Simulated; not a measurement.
# Run report: AlBH$_{3}$S, single-point calculation

AlBH$_{3}$S, multiplicity 2, SMILES [BH2][Al][SH], computed with UKS B3LYP-D4/def2-TZVPP.

The geometry is a minimum found at another level. The geometry comes from this level: PBE0-D4/def2-TZVP.

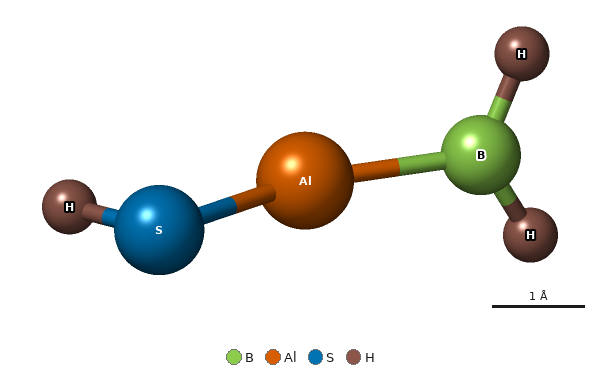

Figure 1. The input geometry (ball-and-stick view, seen at a tilt). Sticks mark near contacts.

## The input
```yaml
crystal:
  periodic: [false, false, false]
  atoms:
    - {symbol: B, position_ang: [-0.877402, -0.372465, -1.273154]}
    - {symbol: Al, position_ang: [0.286939, 0.032542, 0.327915]}
    - {symbol: S, position_ang: [0.907435, 1.170151, 2.082841]}
    - {symbol: H, position_ang: [-1.750725, -1.179917, -1.148622]}
    - {symbol: H, position_ang: [-0.506253, -0.004005, -2.348715]}
    - {symbol: H, position_ang: [1.940007, 0.353694, 2.359735]}
basis:
  gaussian: {orbitals: def2-TZVPP}
magnetization: {spin_polarized: true, initial_magnetization: 1}
hamiltonian: {xc: {name: B3LYP}, dispersion: d4}
```

Machine: 2 threads of Arm Neoverse V2, 23 GiB of memory available, shared host.

Run as:
```bash
dft run in.yaml --threads 2 --pin off --events-out ev --progress --plain --max-ram 4352MiB
```

## The program's output
```
Functional definition: B3LYP
  name "B3LYP"
  cite "Stephens, Devlin, Chabalowski & Frisch, J. Phys. Chem. 98, 11623 (1994) doi:10.1021/j100096a001"
  cite "Becke, Phys. Rev. A 38, 3098 (1988) doi:10.1103/PhysRevA.38.3098"
  cite "Lee, Yang & Parr, Phys. Rev. B 37, 785 (1988) doi:10.1103/PhysRevB.37.785"
  cite "Vosko, Wilk & Nusair, Can. J. Phys. 58, 1200 (1980) doi:10.1139/p80-159"
  parameter a0 = 0.2
  parameter ax = 0.72
  parameter ac = 0.81
  exchange = (1 - a0 - ax)*slater_x + ax*b88_x + a0*exact_x
  correlation = (1 - ac)*vwn_rpa_c + ac*lyp_c
935 factors; their error is unknown
mean field evaluation 1: about -18152.4453 eV, gradient 2.8e1 eV
mean field evaluation 2: about -18142.9715 eV, gradient 4.1e1 eV
mean field evaluation 4: about -18158.4643 eV, gradient 3.9e0 eV
mean field evaluation 8: about -18158.5642 eV, gradient 5.1e-2 eV
mean field evaluation 16: about -18158.5764 eV, gradient 1.8e-4 eV
mean field -18158.57638767 eV, -667.3153739217 hartree, gradient 2.7e-5 eV, S^2 0.756361; 0 other end points of the search recorded, 0 dependent functions left out
reference -18158.57663347 eV, -667.3153829546 hartree; 19, 18 occupied and 138, 139 virtual orbitals, 935 factors
Total energy: -18158.75854295 eV, -667.3220680048 hartree
```

## Results in brief

- outcome: converged
- total energy: −18158.7585 eV
- mean-field energy: −18158.5766 eV
- dispersion energy: −0.1819 eV
- ⟨S²⟩: 0.756
- SCF solution under orbital rotations: stable
- wall time: 3.1 s (CPU time 6 s)
- peak memory: 0.36 GiB
